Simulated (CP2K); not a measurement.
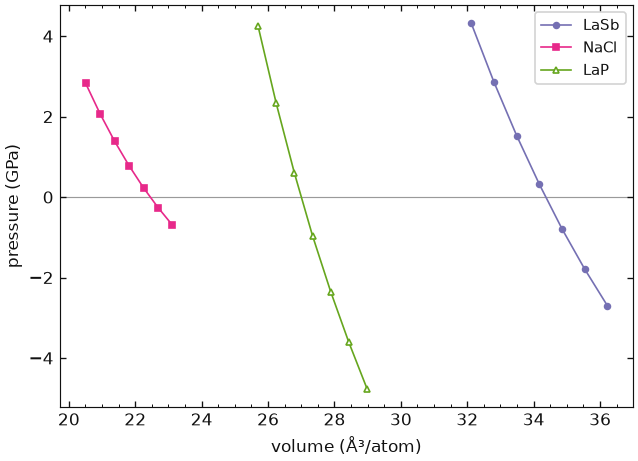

Computed with CP2K 2026.2: DFT in Gaussian orbitals with a plane-wave density, no spin polarisation; energies at scaled volumes of the given cell, shape and fractions fixed, counted from the fit's minimum, third-order Birch-Murnaghan fit. Level: PBEsol.

```
    setting                        value
occupations                  Fermi–Dirac
 potentials  GTH PBE with UZH TZVP basis
```

**Figure.** Pressure against volume, with one curve for each compound, for LaP, LaSb and NaCl (all in space group Fm-3m (No. 225)).

Settings that differ: LaSb: density cutoff 6120 eV, k mesh 7×7×7, smearing width 0.0259 eV; NaCl: density cutoff 18400 eV, k mesh 8×8×8, smearing width 0.1 eV; LaP: density cutoff 6120 eV, k mesh 8×8×8, smearing width 0.0259 eV.

The fitted equilibrium volumes, smallest first, are NaCl 22.450, LaP 26.996, LaSb 34.360 Å³/atom. The fitted bulk moduli, smallest first, are NaCl 25.3, LaSb 56.6, LaP 77.7 GPa. For LaSb, the pressure falls from 4.32 GPa at volume 32.12 Å³/atom to −2.70 GPa at 36.22 Å³/atom, and changes sign near 34.37 Å³/atom. For NaCl, the pressure falls from 2.83 GPa at volume 20.50 Å³/atom to −0.70 GPa at 23.12 Å³/atom, and changes sign near 22.45 Å³/atom. For LaP, the pressure falls from 4.25 GPa at volume 25.70 Å³/atom to −4.76 GPa at 28.98 Å³/atom, and changes sign near 27.00 Å³/atom.

Time and hardware: 3 timed runs behind this (PBEsol equation of state; inputs of 2 atoms) needed 2.7 to 14 min of wall time each, on one thread of various AMD EPYC, Arm Neoverse and Intel Xeon processors. The hosts were shared with other jobs.
